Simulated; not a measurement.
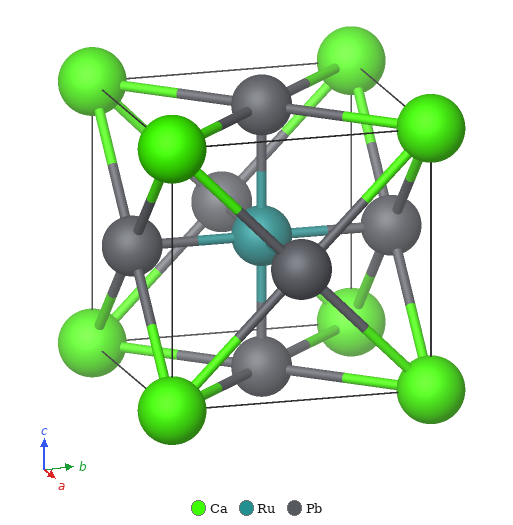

Crystal structure, ball-and-stick style, seen slightly off an axis. One conventional unit cell is framed, with atoms on its boundary repeated. Cell: a = 5.34 Å, b = 5.34 Å, c = 5.34 Å, α = 90.00°, β = 90.00°, γ = 90.00°.

The model was built from a structure type filled with these elements by a generator (whether the compound takes this form wasn't checked). Earlier steps of the study may have refined or changed the cell and positions. It was the input of a calculation with the program.

**Summary of the structure:**

The stoichiometry is CaRuPb3. It belongs to space group Pm-3m (No. 221) and has a primitive cubic lattice. The cell comprises 1 formula unit: 1 Ca, 1 Ru, 3 Pb. The Ca atoms are each bonded to twelve Pb in a cuboctahedral arrangement at about 3.8 Å. Each Ru atom is coordinated by six Pb in an octahedral arrangement at about 2.7 Å. The neighbours of Pb are four Ca and two Ru in a distorted octahedral arrangement (about 3.8 Å to Ca, 2.7 Å to Ru). The bonds build a three-dimensional framework.

The calculation used an electronic-structure code, DFT PBE, scalar-relativistic, plane waves, PAW, with an energy cutoff of 420 eV, 8×8×8 k-mesh, Gaussian smearing of 0.1 eV, no spin polarisation.

**What does the calculation say: metal or gapped?**

A metal: bands cross the Fermi level.

**Give the Bader charge of each element.**

Ca +1.21 e; Ru -0.45 e; Pb -0.25 e.

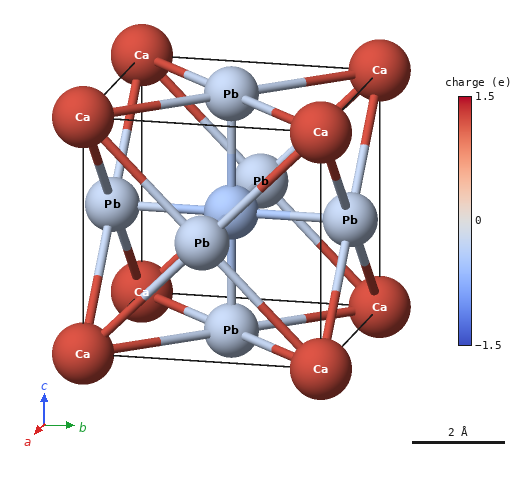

The atoms coloured by those charges. The run's cell of 5 atoms is drawn.

**Does the calculation find this structure at rest?**

Yes. All forces vanish to within 0.01 eV/Å. The pressure is 0.0 GPa, close to zero.

Timing: the PBE single point behind this (5 atoms in its input) took 81 s of wall time on one thread of Arm Neoverse V1, with a peak memory of 0.61 GiB. Command: `dft run input.yaml --threads 1 --pin off --max-ram 2048MiB --backend cpu --events-out ev --progress --plain --runs-dir out`. The host was shared with other jobs. The program was a development build.
